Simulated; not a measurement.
# How the lattice of SrO takes up heat

SrO (space group Fm3̄m, No. 225); a = 5.065 Å. The phonons behind the curve were computed with LDA from displaced atoms in supercells that cover a 6 × 6 × 6 mesh of wavevectors (a plane-wave cutoff of 420 eV and 6 × 6 × 6 k-points for the unit cell), at the computed lattice constants.

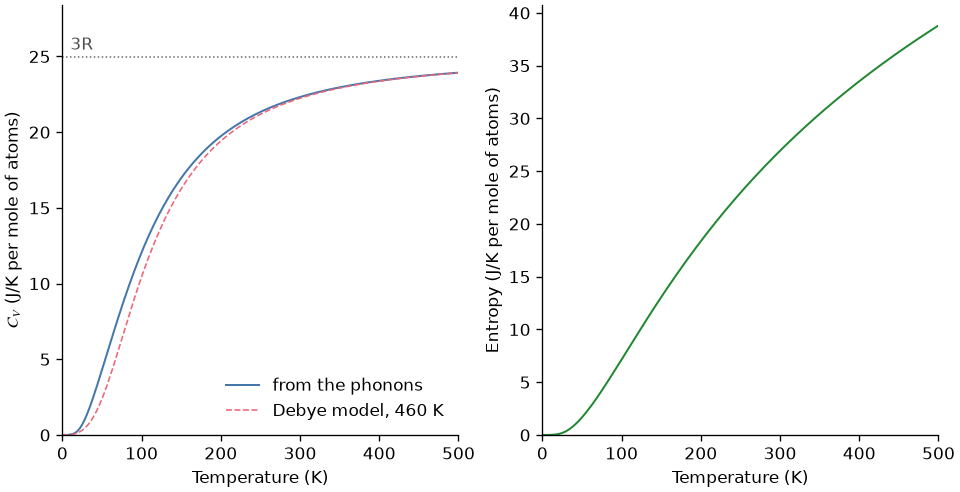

At 300 K the heat capacity is 22.3 J/K per mole of atoms, 89 % of the classical 3R = 24.9. Half of 3R is reached at 103 K and 90 % at 308 K. The highest phonon frequency is 473 cm⁻¹, which corresponds to 681 K: far below that temperature the stiffest modes are hardly excited. The dashed line is a Debye model with 460 K, taken from the second moment of the spectrum. It departs most near 66 K, where it is 2.2 J/K lower than the sum over the computed modes. The vibrational entropy at 300 K is 26.9 J/K per mole of atoms. All of this is harmonic, at constant volume.

Run time: 66 s on 1 × NVIDIA GB200 (shared by up to 2 runs) with 18 threads of Arm Neoverse V2, shared host (finite-displacement phonons and thermal conductivity, LDA, SrO, 2 atoms in the unit cell, k-mesh 6×6×6, cutoff 420 eV, q-mesh 6×6×6, third-order supercell 3×3×3, dense mesh 21×21×21).
